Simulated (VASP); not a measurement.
# BaTiO3: X-ray absorption with a core hole, part 2 of 2

Wanted: the near-edge structure of BaTiO3. The cell has space group P4mm. The start is a cell from a database of measured crystal structures.

VASP 6.6.1, plane waves and PAW; the level of theory is named at each step.

Still holding for the runs below: This run has no spin polarisation, although Ti can carry a moment.

So far. Step 3 (K edge, Wyckoff site Ti b, full hole): The smoothed xx curve reaches a tenth of its top at about 4883 eV.

The database entry behind the starting cell differs from later determinations by our own check (c/a about 0.6 % short), so it need not match the best structure at ambient conditions.

## (4) K edge, Wyckoff site Ti b, no hole

This step: supercell core-hole method, PBE, no hole, no spin polarisation; plane waves and PAW (Ti_sv, Ba_sv_GW, Ti_sv, O) (VASP 6.6.1).

With CLZ = 0 the final states feel no hole, which shows what the hole does. NBANDS covers the range above the edge.

The input, INCAR:

```
SYSTEM = BaTiO3
PREC = Accurate
ENCUT = 400
EDIFF = 1E-06
NELM = 100
ISMEAR = 0
SIGMA = 0.05
LREAL = .FALSE.
ALGO = Normal
GGA = PE
NBANDS = 120
LASPH = .TRUE.
LWAVE = .FALSE.
LCHARG = .FALSE.
KPAR = 2
ICORELEVEL = 2
CLNT = 1
CLN = 1
CLL = 0
CLZ = 0
CH_LSPEC = .TRUE.
CH_NEDOS = 1500
CH_SIGMA = 1
```

The input, POSCAR:

```
BaTiO3
1.0
   -3.9998000000      3.9998000000      0.0000000000
   -3.9998000000     -3.9998000000      0.0000000000
    3.9998000000      0.0000000000      4.0180000000
Ti Ba Ti O
1 2 1 6
Direct
    0.7450000000      0.2450000000      0.4900000000
    0.5000000000      0.5000000000      0.0000000000
    0.0000000000      0.0000000000      0.0000000000
    0.2450000000      0.7450000000      0.4900000000
    0.0085000000      0.5085000000      0.5170000000
    0.5085000000      0.0085000000      0.5170000000
    0.5085000000      0.5085000000      0.5170000000
    0.0085000000      0.0085000000      0.5170000000
    0.5095000000      0.0095000000      0.0190000000
    0.0095000000      0.5095000000      0.0190000000
```

The input, KPOINTS:

```
Automatic mesh
0
Gamma
3 3 3
0 0 0
```

The projector-augmented-wave data sets are Ti_sv, Ba_sv_GW, Ti_sv and O (PBE family, release 64).

The run is started by

```sh
$ mpirun -np 8 vasp_std
```

The program printed:

```text
[banner, memory and clock lines left out]
running    8 mpi-ranks, on    1 nodes
 distrk:  each k-point on    4 cores,    2 groups
 distr:  one band on    1 cores,    4 groups

 POSCAR found type information on POSCAR TiBaTiO
 POSCAR found :  4 types and      10 ions
 [... a notice as in an earlier step ...]

 LDA part: xc-table for (Slater+PW92), standard interpolation
 POSCAR, INCAR and KPOINTS ok, starting setup
 FFT: planning ... GRIDC
 FFT: planning ... GRID_SOFT
 FFT: planning ... GRID
 WAVECAR not read
 entering main loop
       N       E                     dE             d eps       ncg     rms          rms(c)
DAV:   1     0.894784070622E+03    0.89478E+03   -0.23328E+04  1440   0.620E+02
DAV:   2     0.223506042628E+02   -0.87243E+03   -0.75932E+03  1472   0.237E+02
DAV:   3    -0.957410388774E+02   -0.11809E+03   -0.11250E+03  1592   0.921E+01
DAV:   4    -0.105172347562E+03   -0.94313E+01   -0.91840E+01  2504   0.235E+01
DAV:   5    -0.105444025792E+03   -0.27168E+00   -0.27133E+00  2040   0.374E+00    0.323E+01
DAV:   6    -0.842244821405E+02    0.21220E+02   -0.18328E+01  2072   0.309E+01    0.129E+01
DAV:   7    -0.835293072265E+02    0.69517E+00   -0.69137E+00  1792   0.125E+01    0.967E+00
DAV:   8    -0.833175616435E+02    0.21175E+00   -0.63304E-01  1992   0.302E+00    0.743E+00
DAV:   9    -0.832073329225E+02    0.11023E+00   -0.19223E-01  1920   0.378E+00    0.286E+00
DAV:  10    -0.831401958369E+02    0.67137E-01   -0.18872E-01  1776   0.167E+00    0.168E+00
DAV:  11    -0.831025086543E+02    0.37687E-01   -0.86163E-03  1768   0.885E-01    0.376E-01
DAV:  12    -0.831040169923E+02   -0.15083E-02   -0.70431E-03  1960   0.276E-01    0.334E-01
DAV:  13    -0.831033479003E+02    0.66909E-03   -0.13172E-03  1808   0.179E-01    0.210E-01
DAV:  14    -0.831032269889E+02    0.12091E-03   -0.10745E-04  2136   0.741E-02    0.104E-01
DAV:  15    -0.831032216213E+02    0.53676E-05   -0.14854E-04  1936   0.388E-02    0.238E-02
DAV:  16    -0.831032208960E+02    0.72529E-06   -0.74499E-06  1992   0.115E-02
   1 F= -.83103221E+02 E0= -.83103221E+02  d E =-.643196E-43
 Starting Core_Hole_Spec
 Ending Core_Hole_Spec
```

The job ended after 12 s (8 MPI ranks of Intel Xeon 6975P-C (Granite Rapids), shared host; peak memory 1.4 GiB; 74 s of CPU time).

From OUTCAR (step 4):

```text
 Found      6 irreducible k-points:

   NELECT =      80.0000    total number of electrons

 the core state eigenenergies are
   1-  1s  -4857.2174  2s   -526.2620  2p   -433.5151
   2-  1s -37234.6881  2s  -5872.1814  2p  -5263.3887  3s  -1227.7095  3p  -1032.6433
       3d   -749.5973  4s   -228.8663  4p   -165.9764  4d    -74.7233
   3-  1s -37234.6881  2s  -5872.1814  2p  -5263.3887  3s  -1227.7095  3p  -1032.6433
       3d   -749.5973  4s   -228.8663  4p   -165.9764  4d    -74.7233
   4-  1s  -4857.2182  2s   -526.2627  2p   -433.5159
   5-  1s   -498.6750
   6-  1s   -498.6750
   7-  1s   -498.6750
   8-  1s   -498.6750
   9-  1s   -498.7669
  10-  1s   -498.7669

 E-fermi :   5.9121

 k-point     1 :       0.0000    0.0000    0.0000
  band No.  band energies     occupation
    ...
     36       5.1689      2.00000
     37       5.1689      2.00000
     38       5.3425      2.00000
     39       5.3425      2.00000
     40       5.4309      2.00000
     41       7.2346      0.00000
     42       7.4482      0.00000
     43       7.4482      0.00000
     44       9.4123      0.00000
     45       9.5111      0.00000
    ...

 k-point     2 :       0.3333    0.0000    0.0000
  band No.  band energies     occupation
    ...
     36       4.7798      2.00000
     37       4.8221      2.00000
     38       4.8425      2.00000
     39       4.8735      2.00000
     40       5.0714      2.00000
     41       8.0081      0.00000
     42       8.1188      0.00000
     43       8.1201      0.00000
     44       9.1111      0.00000
     45       9.1376      0.00000
    ...

  Total       -1.9934521     -1.9934521     -1.1985882      0.0000000      0.0000000      0.0000000
  in kB      -24.8427630    -24.8427630    -14.9370249      0.0000000      0.0000000      0.0000000
  external PRESSURE =     -21.5408503 kB  Pullay stress =       0.0000000 kB

 POSITION                                       TOTAL-FORCE (eV/Angst)
 -----------------------------------------------------------------------------------
     -1.99990      1.99990      1.96882        -0.000000      0.000000     -0.159686
     -3.99980      0.00000      0.00000        -0.000000     -0.000000      0.033456
      0.00000      0.00000      0.00000        -0.000000      0.000000      0.033456
     -1.99990     -1.99990      1.96882        -0.000000      0.000000     -0.160009
      0.00000     -1.99990      2.07731        -0.000162      0.000000     -0.087154
      0.00000      1.99990      2.07731         0.000162      0.000000     -0.087154
     -1.99990      0.00000      2.07731        -0.000000     -0.000162     -0.087154
      1.99990      0.00000      2.07731        -0.000000      0.000162     -0.087154
     -1.99990      1.99990      0.07634        -0.000000      0.000000      0.300503
     -1.99990     -1.99990      0.07634         0.000000      0.000000      0.300898
 -----------------------------------------------------------------------------------
    total drift:                               -0.000008     -0.000000      0.000968

  FREE ENERGIE OF THE ION-ELECTRON SYSTEM (eV)
  ---------------------------------------------------
  free  energy   TOTEN  =       -83.1032208960 eV

  energy  without entropy=      -83.1032208960  energy(sigma->0) =      -83.10322090

[... 9 parts as in an earlier step ...]

[... 4 further parts left out ...]
```

Numbers from this step:

```yaml
free_energy_toten: -83.1032 eV
fermi_energy: 5.912 eV
pressure: -2.154 GPa
```

The imaginary dielectric function times 10^5 has structure finer than the step of the table below, so its rows give means over 2.5 eV, whole bins alone (the curve runs from 4870 to 4914 eV). Peaks (eV: height): xx 4888.61: 0.319, 4895.74: 0.202; zz 4888.61: 0.304, 4895.74: 0.190.

Smoothed further by a Gaussian, to a width of roughly 2 to 2.4 eV in all; heights scale with one over the cell volume; the energy axis is the program's own, and the fall at its high end is where NBANDS ends. Imaginary dielectric function times 10^5 against photon energy; means over each step:

| photon energy (eV) | xx | zz |
| --- | --- | --- |
| 4872.5 | 0.00169 | 0.00162 |
| 4875.0 | 0.0130 | 0.0207 |
| 4877.5 | 0.0248 | 0.0384 |
| 4880.0 | 0.0181 | 0.0179 |
| 4882.5 | 0.0246 | 0.0242 |
| 4885.0 | 0.0627 | 0.0739 |
| 4887.5 | 0.232 | 0.235 |
| 4890.0 | 0.237 | 0.221 |
| 4892.5 | 0.138 | 0.129 |
| 4895.0 | 0.170 | 0.159 |
| 4897.5 | 0.150 | 0.142 |
| 4900.0 | 0.161 | 0.153 |
| 4902.5 | 0.0998 | 0.106 |
| 4905.0 | 0.00917 | 0.0146 |
| 4907.5 | 4.5e-5 | 9.6e-5 |
| 4910.0 | 0 | 0 |

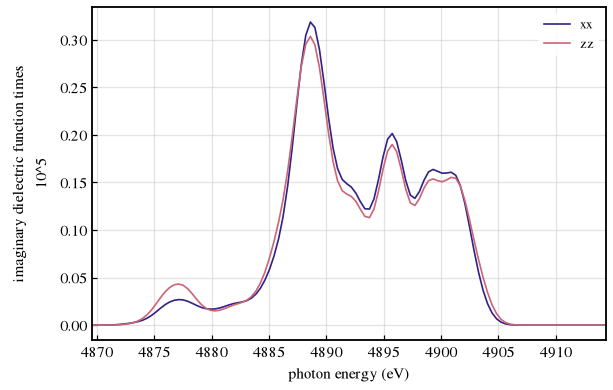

Imaginary dielectric function times 10^5, plotted against photon energy.

The smoothed xx curve reaches a tenth of its top at about 4884 eV.

## (5) Summary

This step: supercell core-hole method, PBE; plane waves and PAW (VASP 6.6.1).

Derived from the runs above.

Core-hole runs:

| site | hole | cost (core minutes) |
| --- | --- | --- |
| Ti b | full hole | 2.11 |
| Ti b | no hole | 1.57 |

## (6) Results

```yaml
k_edge_of_ti_b_full_hole: xx reaches a tenth of its top at 4883.1 eV on the program's axis; share within the next 5 eV of the next 20 eV: 24 %
k_edge_of_ti_b_no_hole: xx reaches a tenth of its top at 4883.8 eV on the program's axis; share within the next 5 eV of the next 20 eV: 24 %
```

The Ti K edge, for light polarised along x, reaches a tenth of its top at 4883.1 eV on the program's axis. That mark passes over any weaker pre-edge, and only dipole transitions enter. In the charged run (full hole) weight just under or at the onset may be a state bound to the hole or the highest filled band counted as a final state; this wasn't checked, so onset and share of that run are in doubt. Share of the first 20 eV of absorption that lies within 5 eV of the onset: 24 % with no hole and 24 % with full hole. Measured from each run's own onset, the share hardly changes. One site of the element was run (Wyckoff letter b). With 10 atoms and a 3×3×3 mesh the peak shapes still carry the imprint of the mesh, and the holes are close enough to feel one another. The fall at the high end is where NBANDS ends. The other core electrons stay frozen, so neither the program's energy axis nor the change of TOTEN is an excitation energy; spectra are aligned at the onset when set beside measurement. The atoms weren't relaxed and carry forces of up to 0.30 eV/Å at PBE in the cell without a hole, so the numbers belong to the given coordinates, and a relaxation would change them. Not tabulated here, as repeats of values shown or as unfit to read for their mesh, reference level or band range: gaps (K edge, supercell without a hole); pressures of a box with vacuum or a charge (K edge); core levels (K edge).

[Lines on the potential files, build, host, timing and source positions are cut from VASP's logs without a mark.]

[Logs are printed without paths, hosts, clocks, repeated set-up lines and the standing remarks that a program may print on its own settings, such as how far it seeks lower states.]

[Hosts, paths, dates, database ids (printed as entryN), source tags and the programs' standing remarks are cut or masked in the printed files.]
